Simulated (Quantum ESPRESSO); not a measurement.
# LiF (Griceite): phonons by linear response, part 2 of 3

How does LiF (Griceite) vibrate, and is this structure a minimum?

Quantum ESPRESSO 7.5; DFT LDA, scalar-relativistic, plane waves, PseudoDojo norm-conserving pseudopotentials.

So far. Step 2 (A probe with smearing): A gap of 8.9 eV opens on this mesh, so the crystal is taken as an insulator; the start stands at -6.7 GPa. Step 4 (Self-consistent run for the response): The cell stands at -0.016 GPa, close enough for phonons. The relaxed cell has a = 3.905 Å (conventional setting).

## 5. Phonons on a q mesh

Linear response treats each wavevector in the unit cell, with no supercell; the 4×4×4 mesh fixes the range of the force constants to be had.

Input file ph.in:

```
phonons
&inputph
   prefix = 'x'
   outdir = './tmp'
   fildyn = 'x.dyn'
   tr2_ph = 1.0d-18
   epsil = .true.
   ldisp = .true.
   nq1 = 4
   nq2 = 4
   nq3 = 4
/
```

Launch:

```bash
$ OMP_NUM_THREADS=1 mpirun -n 4 ph.x -nk 4 -in ph.in > ph.out
```

Numbers of over 12 decimals in the logs are rounded to 6 here.

Log:

```text
[banners, grids, parts of the stress and lines that vanish by symmetry left out]
[banner, memory and clock lines left out]
Program PHONON v.7.5

[...]
Exchange-correlation= PW
                           (   1   4   0   0   0   0   0)
[...]
(   8 q-points):
[...]
kinetic-energy cut-off    =      84.0000  Ry
     charge density cut-off    =     336.0000  Ry
     convergence threshold     =      1.0E-18
[...]
Exchange-correlation= PW
                           (   1   4   0   0   0   0   0)
[...]
q = (   0.0000000   0.0000000   0.0000000 )
     49 Sym.Ops. (with q -> -q+G )
     G cutoff =  231.7291  (  10417 G-vectors)     FFT grid: ( 32, 32, 32)
     number of k points=    29
[...]
Mode symmetry, O_h (m-3m)  point group:
[...]
Dielectric constant
[...]
End of electric fields calculation
          Dielectric constant in cartesian axis
          (       2.113504055       0.000000000      -0.000000000 )
          (       0.000000000       2.113504055       0.000000000 )
          (      -0.000000000      -0.000000000       2.113504055 )
          Effective charges (d Force / dE) in cartesian axis without acoustic sum rule applied (asr)
           atom    1  Li    Mean Z*:        1.04182
      Ex  (        1.04182       -0.00000       -0.00000 )
      Ey  (       -0.00000        1.04182        0.00000 )
      Ez  (       -0.00000        0.00000        1.04182 )
           atom    2  F     Mean Z*:       -1.04144
      Ex  (       -1.04144       -0.00000       -0.00000 )
      Ey  (       -0.00000       -1.04144       -0.00000 )
      Ez  (       -0.00000       -0.00000       -1.04144 )
          Effective charges Sum: Mean:        0.00038
[...]
Effective charges (d Force / dE) in cartesian axis with asr applied:
           atom    1  Li    Mean Z*:        1.04163
[...]
atom    2  F     Mean Z*:       -1.04163
[...]
Representation #   1 modes #   1   2   3
[...]
End of self-consistent calculation
     Convergence has been achieved
     Representation #   2 modes #   4   5   6
[...]
End of self-consistent calculation
     Convergence has been achieved
[...]
Dielectric constant in cartesian axis
          (       2.113504055       0.000000000      -0.000000000 )
          (       0.000000000       2.113504055       0.000000000 )
          (      -0.000000000      -0.000000000       2.113504055 )
          Effective charges (d Force / dE) in cartesian axis without acoustic sum rule applied (asr)
           atom    1  Li    Mean Z*:        1.04182
      Ex  (        1.04182       -0.00000       -0.00000 )
      Ey  (       -0.00000        1.04182        0.00000 )
      Ez  (       -0.00000        0.00000        1.04182 )
           atom    2  F     Mean Z*:       -1.04144
      Ex  (       -1.04144       -0.00000       -0.00000 )
      Ey  (       -0.00000       -1.04144       -0.00000 )
      Ez  (       -0.00000       -0.00000       -1.04144 )
          Effective charges Sum: Mean:        0.00038
[...]
Effective charges (d Force / dE) in cartesian axis with asr applied:
           atom    1  Li    Mean Z*:        1.04163
[...]
atom    2  F     Mean Z*:       -1.04163
[...]
Effective charges (d P / du) in cartesian axis
[...]
q = (    0.000000000   0.000000000   0.000000000 )
[...]
freq (    1) =       0.099473 [THz] =       3.318055 [cm-1]
     freq (    2) =       0.099473 [THz] =       3.318055 [cm-1]
     freq (    3) =       0.099473 [THz] =       3.318055 [cm-1]
     freq (    4) =      10.278650 [THz] =     342.858847 [cm-1]
     freq (    5) =      10.278650 [THz] =     342.858847 [cm-1]
     freq (    6) =      10.278650 [THz] =     342.858847 [cm-1]
[...]
Mode symmetry, O_h (m-3m)  point group:
     freq (   1-   3) =          3.3  [cm-1]   --> T_1u G_15  G_4- I
     freq (   4-   6) =        342.9  [cm-1]   --> T_1u G_15  G_4- I
[...]
Mode symmetry, C_3v (3m)   point group:
[...]
Representation #   1 mode #   1
[...]
End of self-consistent calculation
     Convergence has been achieved
     Representation #   2 mode #   2
[...]
End of self-consistent calculation
     Convergence has been achieved
     Representation #   3 modes #   3   4
[...]
Convergence has been achieved
     Representation #   4 modes #   5   6
[...]
Convergence has been achieved
[...]
q = (   -0.176776695   0.176776695  -0.176776695 )
[...]
freq (    1) =       4.646009 [THz] =     154.974190 [cm-1]
     freq (    2) =       4.646009 [THz] =     154.974190 [cm-1]
     freq (    3) =       8.076882 [THz] =     269.415785 [cm-1]
     freq (    4) =      10.086311 [THz] =     336.443125 [cm-1]
     freq (    5) =      10.086311 [THz] =     336.443125 [cm-1]
     freq (    6) =      19.627531 [THz] =     654.703948 [cm-1]
[...]
Mode symmetry, C_3v (3m)   point group:
     freq (   1-   2) =        155.0  [cm-1]   --> E    L_3
     freq (   3-   3) =        269.4  [cm-1]   --> A_1  L_1
     freq (   4-   5) =        336.4  [cm-1]   --> E    L_3
     freq (   6-   6) =        654.7  [cm-1]   --> A_1  L_1
[...]
Mode symmetry, D_3d (-3m)  point group:
[...]
Representation #   1 mode #   1
[...]
Convergence has been achieved
     Representation #   2 modes #   2   3
[...]
Convergence has been achieved
     Representation #   3 mode #   4
[...]
Convergence has been achieved
     Representation #   4 modes #   5   6
[...]
Convergence has been achieved
[...]
q = (    0.353553391  -0.353553391   0.353553391 )
[...]
freq (    1) =       6.962732 [THz] =     232.251750 [cm-1]
     freq (    2) =       6.962732 [THz] =     232.251750 [cm-1]
[...]
Mode symmetry, D_3d (-3m)  point group:
     freq (   1-   2) =        232.3  [cm-1]   --> E_g  L_3
     freq (   3-   4) =        319.9  [cm-1]   --> E_u  L_3'
     freq (   5-   5) =        398.7  [cm-1]   --> A_1g L_1
     freq (   6-   6) =        627.5  [cm-1]   --> A_2u L_2'
[...]
Mode symmetry, C_4v (4mm)  point group:
[...]
Convergence has been achieved
[...]
Convergence has been achieved
[...]
Convergence has been achieved
[...]
Convergence has been achieved
[...]
q = (    0.000000000   0.353553391   0.000000000 )
[...]
Mode symmetry, C_4v (4mm)  point group:
     freq (   1-   2) =        183.3  [cm-1]   --> E    G_5 D_5
     freq (   3-   3) =        280.3  [cm-1]   --> A_1  G_1 D_1
     freq (   4-   5) =        361.4  [cm-1]   --> E    G_5 D_5
     freq (   6-   6) =        580.9  [cm-1]   --> A_1  G_1 D_1
[...]
Mode symmetry, C_s (m)     point group:
[...]
q = (    0.530330086  -0.176776695   0.530330086 )
[...]
Mode symmetry, C_s (m)     point group:
     freq (   1-   1) =        241.6  [cm-1]   --> A''
     freq (   2-   2) =        289.3  [cm-1]   --> A'
     freq (   3-   3) =        352.5  [cm-1]   --> A''
     freq (   4-   4) =        361.2  [cm-1]   --> A'
     freq (   5-   5) =        382.9  [cm-1]   --> A'
     freq (   6-   6) =        531.3  [cm-1]   --> A'
[...]
Mode symmetry, C_2v (mm2)  point group:
[...]
q = (    0.353553391   0.000000000   0.353553391 )
[...]
Mode symmetry, C_2v (mm2)  point group:
     freq (   1-   1) =        227.8  [cm-1]   --> B_1  D_3  S_3
     freq (   2-   2) =        278.1  [cm-1]   --> B_2  D_4  S_4
     freq (   3-   3) =        322.8  [cm-1]   --> B_1  D_3  S_3
     freq (   4-   4) =        339.0  [cm-1]   --> A_1  D_1  S_1
     freq (   5-   5) =        392.5  [cm-1]   --> B_2  D_4  S_4
     freq (   6-   6) =        568.9  [cm-1]   --> A_1  D_1  S_1
[...]
Mode symmetry, D_4h(4/mmm) point group:
[...]
Convergence has been achieved
[...]
Convergence has been achieved
[...]
Convergence has been achieved
[...]
Convergence has been achieved
[...]
q = (    0.000000000  -0.707106781   0.000000000 )
[...]
freq (    5) =      11.387444 [THz] =     379.844255 [cm-1]
     freq (    6) =      14.537484 [THz] =     484.918275 [cm-1]
[...]
Mode symmetry, D_4h(4/mmm) point group:
     freq (   1-   2) =        253.0  [cm-1]   --> E_u  X_5' M_5'
     freq (   3-   3) =        376.7  [cm-1]   --> A_2u X_4' M_4'
     freq (   4-   5) =        379.8  [cm-1]   --> E_u  X_5' M_5'
     freq (   6-   6) =        484.9  [cm-1]   --> A_2u X_4' M_4'
[...]
Mode symmetry, D_2d (-42m) point group:
[...]
Representation #   1 mode #   1
[...]
Convergence has been achieved
     Representation #   2 mode #   2
[...]
Convergence has been achieved
     Representation #   3 modes #   3   4
[...]
End of self-consistent calculation
     Convergence has been achieved
     Representation #   4 modes #   5   6
[...]
End of self-consistent calculation
     Convergence has been achieved
[...]
q = (   -0.353553391  -0.707106781   0.000000000 )
[...]
freq (    1) =       8.708870 [THz] =     290.496621 [cm-1]
     freq (    2) =      10.011393 [THz] =     333.944112 [cm-1]
     freq (    3) =      10.011393 [THz] =     333.944112 [cm-1]
     freq (    4) =      11.971121 [THz] =     399.313626 [cm-1]
     freq (    5) =      12.843952 [THz] =     428.428139 [cm-1]
     freq (    6) =      12.843952 [THz] =     428.428139 [cm-1]
[...]
Mode symmetry, D_2d (-42m) point group:
     freq (   1-   1) =        290.5  [cm-1]   --> A_1  X_1  W_1
     freq (   2-   3) =        333.9  [cm-1]   --> E    X_5  W_3
     freq (   4-   4) =        399.3  [cm-1]   --> B_2  X_3  W_2
     freq (   5-   6) =        428.4  [cm-1]   --> E    X_5  W_3
```

It took 5.2 min on 4 MPI ranks of Arm Neoverse V1, shared host; 21 min of CPU time.

This step gave:

```yaml
miss_of_the_charge_sum_rule: 3.80e-4 e
largest_acoustic_frequency_at_the_zone_centre_before_the_sum_rule: 3.32 cm⁻¹
highest_optical_zone_centre_mode_no_lo_to_term: 342.9 cm⁻¹
lowest_optical_zone_centre_mode: 342.9 cm⁻¹
mean_high_frequency_dielectric_constant: 2.114
largest_born_charge_in_size_third_of_the_trace: 1.042 e
lowest_mode_on_the_q_mesh_acoustic_ones_at_the_zone_centre_apart: 155.0 cm⁻¹
```

Frequencies (cm⁻¹) at each irreducible wavevector; negative means imaginary. Frequencies by wavevector:

```tsv
q (fractions)	star	mode 1	mode 2	mode 3	mode 4	mode 5	mode 6
0 0 0	1	3.32	3.32	3.32	342.9	342.9	342.9
0 0 0.25	8	155	155	269.4	336.4	336.4	654.7
0 0 -0.5	4	232.2	232.2	319.9	319.9	398.7	627.5
0 0.25 0.25	6	183.3	183.3	280.3	361.4	361.4	580.9
0 0.25 -0.5	24	241.6	289.3	352.5	361.2	382.9	531.2
0 0.25 -0.25	12	227.8	278.1	322.8	339	392.5	568.9
0 -0.5 -0.5	3	253	253	376.8	379.8	379.8	484.9
0.25 -0.5 -0.25	6	290.5	333.9	333.9	399.3	428.4	428.4
```

Born charge (rows field, columns displacement), before the sum rule (e), principal values of the symmetric part by kind of site:

```tsv
atom	atoms with these values	low	middle	high	mean
Li1	1	1.04	1.04	1.04	1.04
F2	1	-1.04	-1.04	-1.04	-1.04
```

In full for F2:

```
-1.04  0.00  0.00
 0.00 -1.04  0.00
 0.00  0.00 -1.04
```

High-frequency dielectric tensor:

```
2.11 0.00 0.00
0.00 2.11 0.00
0.00 0.00 2.11
```

The acoustic modes at Γ come out as far as 3.3 cm⁻¹ from zero, where they should vanish, a small numerical error; the Born charges miss their sum rule by 3.8e-4 e, which is good.

## 6. Force constants in real space

The dynamical matrices of the mesh are Fourier-transformed to force constants in real space, after the long-range dipole part is taken out.

Input file q2r.in:

```
&input
   fildyn = 'x.dyn'
   zasr = 'simple'
   flfrc = 'x.fc'
/
```

Launch:

```bash
$ q2r.x < q2r.in > q2r.out
```

Log:

```text
[banners, grids, parts of the stress and lines that vanish by symmetry left out]
[banner, memory and clock lines left out]
Program Q2R v.7.5

  reading grid info from file x.dyn0

  reading force constants from file x.dyn1
 macroscopic fields = T
   2.11350   0.00000  -0.00000
   0.00000   2.11350  -0.00000
[...]
na=            1
[...]
na=            2
[...]
-0.00000  -1.04144  -0.00000
  -0.00000  -0.00000  -1.04144
  alpha Ewald:   0.689670
  nqs=            1
 q=   0.00000000  0.00000000  0.00000000
  reading force constants from file x.dyn2
  alpha Ewald:   0.689670
  nqs=            8
 q=  -0.17677670  0.17677670 -0.17677670
[...]
reading force constants from file x.dyn7
  alpha Ewald:   0.689670
  nqs=            3
[...]
reading force constants from file x.dyn8
  alpha Ewald:   0.689670
  nqs=            6
[...]
q=  -0.70710678 -0.35355339 -0.00000000
 q=   0.00000000 -0.35355339 -0.70710678

      q-space grid ok, #points =   64

      fft-check warning: sum of imaginary terms = 3.729007E-09
```

Elapsed: 0.48 s, on 1 thread.

## 7. Interpolated phonon bands

From the force constants any wavevector is cheap; points of the mesh come back as solved, but for the sum rule and, in polar crystals, the LO-TO term at Γ; the rest is interpolation.

Input file matdyn.in:

```
&input
   asr = 'simple'
   flfrc = 'x.fc'
   flfrq = 'x.freq'
   flvec = 'x.modes'
   q_in_band_form = .true.
   q_in_cryst_coord = .true.
/
8
  0.0000000   0.0000000   0.0000000  12  ! GAMMA
 -0.0000000   0.5000000   0.5000000  12  ! X
 -0.0000000   0.6250000   0.3750000   1  ! U
 -0.3750000   0.3750000  -0.0000000  12  ! K
  0.0000000   0.0000000   0.0000000  12  ! GAMMA
 -0.0000000   0.5000000  -0.0000000  12  ! L
 -0.2500000   0.5000000   0.2500000  12  ! W
 -0.0000000   0.5000000   0.5000000   1  ! X
```

Launch:

```bash
$ matdyn.x -in matdyn.in > matdyn.out
```

Log:

```text
[banner, memory and clock lines left out]
Program MATDYN v.7.5

 mass for atomic type   1 not given; uses mass from file x.fc
 mass for atomic type   2 not given; uses mass from file x.fc
```

The job ended after 0.49 s (1 thread).

This step gave:

| Quantity | Value |
| --- | --- |
| lowest frequency on the path | 0 cm⁻¹ |

Matdyn.x, sum rule simple. The phonon branches at the labelled points (cm⁻¹):

```tsv
point	branch 1	branch 2	branch 3	branch 4	branch 5	branch 6
Γ	0	0	0	343	343	672
X	253	253	377	380	380	485
U	254	326	355	359	446	453
jump to K	254	326	355	359	446	453
Γ	0	0	0	343	343	672
L	232	232	320	320	399	628
W	290	334	334	399	428	428
X	253	253	377	380	380	485
```

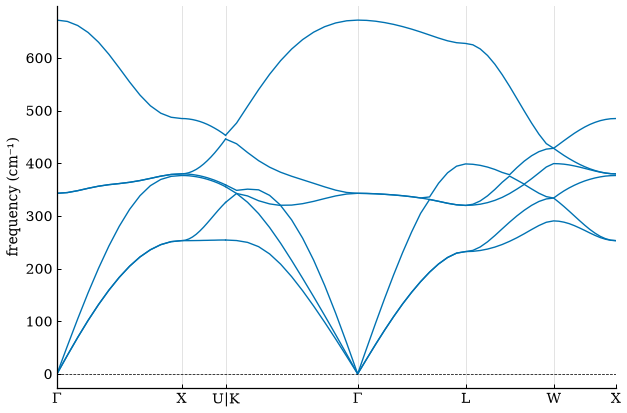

Phonon branches along the path.

All branches are real along the path.

## 8. Density of states

Sums over the zone need many more wavevectors than were solved, so the interpolation is sampled on a dense mesh.

Input file matdyn.in:

```
&input
   asr = 'simple'
   flfrc = 'x.fc'
   dos = .true.
   fldos = 'x.dos'
   nk1 = 20
   nk2 = 20
   nk3 = 20
   deltaE = 1.0
/
```

Launch:

```bash
$ matdyn.x -in matdyn.in > matdyn.out
```

Log:

```text
[banner, memory and clock lines left out]
Program MATDYN v.7.5

 mass for atomic type   1 not given; uses mass from file x.fc
 mass for atomic type   2 not given; uses mass from file x.fc
```

The job ended after 13 s (1 thread).

Numbers from this step:

- share of modes beyond 3i cm⁻¹ on the dense interpolated mesh: 0
- zero-point energy per atom: 64.93 meV
- heat capacity at 300 K: 19.66 J/(mol atoms K)
- vibrational entropy at 300 K: 16.41 J/(mol atoms K)

The phonon density of states has structure finer than the step of the table below, so its rows give means over 50 cm⁻¹, whole bins alone (the curve runs from 0 to 672 cm⁻¹). Peaks (cm⁻¹: height): total 256.0: 0.0276, 364.0: 0.0524; F 256.0: 0.0253, 364.0: 0.0252; Li 364.0: 0.0272, 484.0: 0.00631.

Tetrahedra. Phonon density of states against wavenumber; means over each step; values in 1/cm⁻¹/cell:

```tsv
wavenumber (cm⁻¹)	total	F	Li
50	2.6e-4	1.9e-4	6.8e-5
100	0.00122	9.2e-4	3.0e-4
150	0.00328	0.00256	7.3e-4
200	0.00821	0.00686	0.00136
250	0.0203	0.0186	0.00172
300	0.0124	0.0101	0.00235
350	0.0398	0.0161	0.0237
400	0.0138	0.00297	0.0109
450	0.00230	2.0e-5	0.00229
500	0.00521	2.0e-4	0.00502
550	0.00494	3.7e-4	0.00457
600	0.00534	5.8e-4	0.00476
```

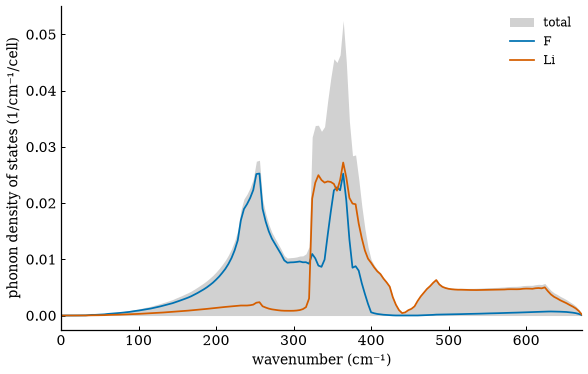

Phonon density of states against wavenumber.

Harmonic thermodynamic functions per atom, summed over the density of states scaled to three modes an atom; melting is ignored. Thermodynamic functions:

```tsv
T (K)	F_vib (meV/atom)	S (J/mol-atom/K)	C_V (J/mol-atom/K)
0	64.93	0	0
50	64.91	0.21	0.762
100	64.41	2.051	5.68
200	58.69	9.275	15.26
300	45.29	16.41	19.66
400	25.08	22.39	21.72
500	-0.77	27.36	22.79
600	-31.37	31.57	23.41
700	-66.02	35.22	23.8
800	-104.2	38.41	24.06
900	-145.5	41.26	24.24
1000	-189.6	43.82	24.37
```

At 300 K the heat capacity has reached 79 % of the Dulong-Petit value.

## 9. Zone-centre analysis

A rigid shift of the crystal must cost nothing, but grids and finite bases break this; the acoustic sum rule is imposed before the matrix is diagonalised again. With Born charges the intensities follow, and the static dielectric tensor.

Input file dynmat.in:

```
&input
   fildyn = 'x.dyn1'
   asr = 'simple'
   fileig = 'dynmat.eig'
   lperm = .true.
/
```

Launch:

```bash
$ dynmat.x -in dynmat.in > dynmat.out
```

Log:

```text
[banner, memory and clock lines left out]
Program DYNMAT v.7.5

     Reading Dynamical Matrix from file x.dyn1
     ...Force constants read
     ...epsilon and Z* read
     A direction for q was not specified:TO-LO splitting will be absent

     Polarizability (A^3 units)
     multiply by 0.729305 for Clausius-Mossotti correction
         1.319083    0.000000   -0.000000
         0.000000    1.319083   -0.000000
        -0.000000    0.000000    1.319083

     IR activities are in (D/A)^2/amu units

# mode   [cm-1]    [THz]      IR
    1      0.00    0.0000    0.0000
    2      0.00    0.0000    0.0000
    3      0.00    0.0000    0.0000
    4    342.86   10.2785    4.9245
    5    342.86   10.2785    4.9245
    6    342.86   10.2785    4.9245

Electronic dielectric permittivity tensor (relative, adimensional)
         2.113504    0.000000   -0.000000
         0.000000    2.113504   -0.000000
        -0.000000    0.000000    2.113504

 ... with zone-center polar mode contributions
         8.115624   -0.000000    0.000000
        -0.000000    8.115624    0.000000
         0.000000    0.000000    8.115624
```

It took 0.44 s on 1 thread.

Numbers from this step:

| Quantity | Value |
| --- | --- |
| mean static dielectric constant | 8.116 |

Unit eigenvectors of the mass-weighted matrix after the sum rule; no LO-TO term. Modes at Γ, with each element's share of the kinetic energy:

```tsv
mode	frequency (cm⁻¹)	symmetry	Li %	F %
1	0.0	acoustic	27	73
2	0.0	acoustic	27	73
3	0.0	acoustic	27	73
4	342.9	T1u	73	27
5	342.9	T1u	73	27
6	342.9	T1u	73	27
```

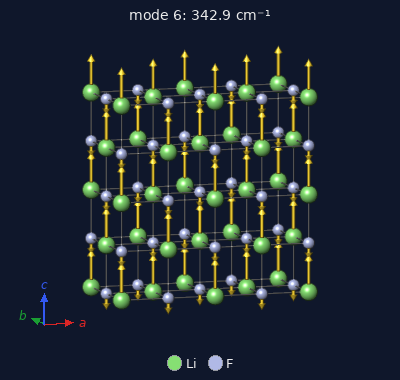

Displacement patterns of mode 6 at Γ; arrows are exaggerated. 2×1×2 conventional cells are drawn. Some periodic images of atoms are drawn too.

Degenerate modes summed, no LO-TO term. Infrared lines, with heights relative to the strongest:

```tsv
position (cm⁻¹)	lines merged	label	IR intensity, relative
343	3	T1u	100
```

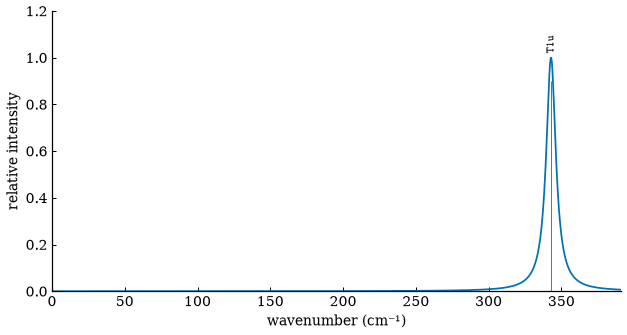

The infrared spectrum, broadened with Lorentzians of width 8 cm⁻¹; bars mark the lines.

Static dielectric tensor (ions relaxed, fixed cell):

```
8.12 0.00 0.00
0.00 8.12 0.00
0.00 0.00 8.12
```

The rule moves no optical mode by more than 0.1 cm⁻¹.

## 10. Sum rules set otherwise (asr no)

Without the rule the raw error of the acoustic modes shows.

Input file dynmat.in:

```
&input
   fildyn = 'x.dyn1'
   asr = 'no'
   fileig = 'dynmat.eig'
   lperm = .true.
/
```

Launch:

```bash
$ dynmat.x -in dynmat.in > dynmat.out
```

Log:

```text
[banner, memory and clock lines left out]
Program DYNMAT v.7.5

     Reading Dynamical Matrix from file x.dyn1
     ...Force constants read
     ...epsilon and Z* read
     A direction for q was not specified:TO-LO splitting will be absent

     Polarizability (A^3 units)
     multiply by 0.729305 for Clausius-Mossotti correction
         1.319083    0.000000   -0.000000
         0.000000    1.319083   -0.000000
        -0.000000    0.000000    1.319083

     IR activities are in (D/A)^2/amu units

# mode   [cm-1]    [THz]      IR
    1      3.32    0.0994    0.0000
    2      3.32    0.0994    0.0000
    3      3.32    0.0994    0.0000
    4    342.86   10.2786    4.9253
    5    342.86   10.2786    4.9253
    6    342.86   10.2786    4.9253

Electronic dielectric permittivity tensor (relative, adimensional)
         2.113504    0.000000   -0.000000
         0.000000    2.113504   -0.000000
        -0.000000    0.000000    2.113504

 ... with zone-center polar mode contributions
         8.116495   -0.000000    0.000000
        -0.000000    8.116495    0.000000
         0.000000    0.000000    8.116495
```

Wall time 0.45 s (1 thread).

This step gave:

| Property | Result |
| --- | --- |
| mean static dielectric constant | 8.117 |

Zone-centre frequencies as printed; negative means imaginary. Modes:

```tsv
mode	frequency (cm⁻¹)
1	3.32
2	3.32
3	3.32
4	342.9
5	342.9
6	342.9
```

Against the first rule no mode moves by more than 3.4 cm⁻¹.

(Part 2 of 3 ends here.)

[Host names and launcher messages were left out of these logs when they were recorded.]

[Logs are printed without paths, hosts, clocks, repeated set-up lines and the standing remarks that a program may print on its own settings, such as how far it seeks lower states.]

[Hosts, paths, dates, database ids (printed as entryN), source tags and the programs' standing remarks are cut or masked in the printed files.]
